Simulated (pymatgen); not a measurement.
# TiI₃ seen with X-rays and with neutrons

TiI₃ in the hexagonal space group P6₃/mcm, a = 7.142 Å and c = 6.510 Å. Both patterns were computed from this one structure by kinematic theory, for Cu Kα radiation (1.5418 Å) and neutrons of 1.594 Å (nuclear scattering alone). The axis Q = 4π sin θ/λ doesn’t depend on the wavelength, so lines of the same planes stand at the same place.

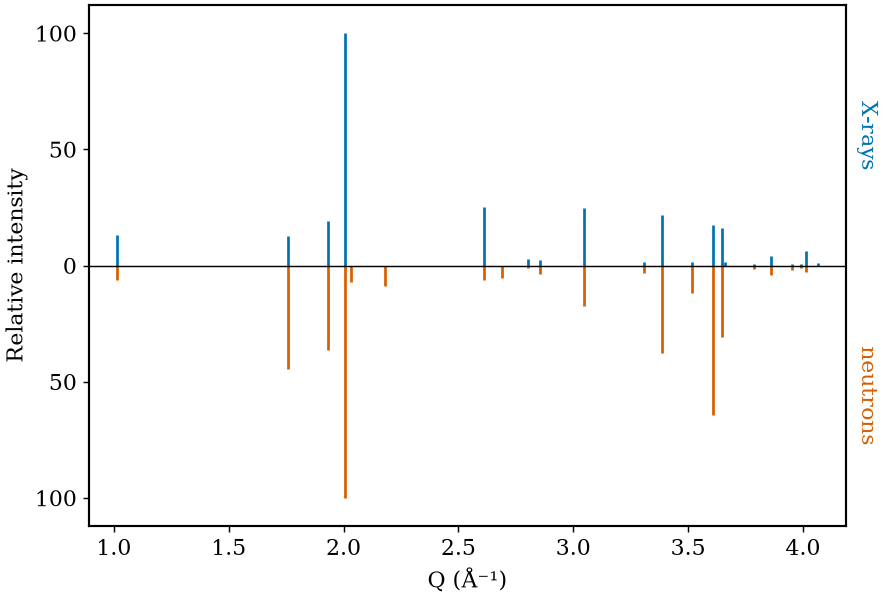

(111), at d = 3.131 Å, is the strongest line with both in the range shown. (302) goes from 17 % with X-rays to 64 % with neutrons. X-rays scatter from electrons, so I with 53 of them outweighs Ti with 22, and the atoms' scattering falls off towards high Q. Neutrons scatter from nuclei, without such a fall-off, and with scattering lengths that have nothing to do with the number of electrons: 5.3 fm for I and −3.4 fm for Ti. The negative sign of Ti means a phase opposite to that of the other nuclei. Both patterns are scaled to their strongest line in the range shown; lines under about 0.5 % are missing.

What the underlying runs cost (pymatgen, TiI3), all on 1 thread of Intel Xeon Platinum 8375C at 2.90GHz (Ice Lake), shared host:

| run | wall time |
| --- | --- |
| X-ray powder pattern | 3.7 s |
| neutron powder pattern | 3.7 s |
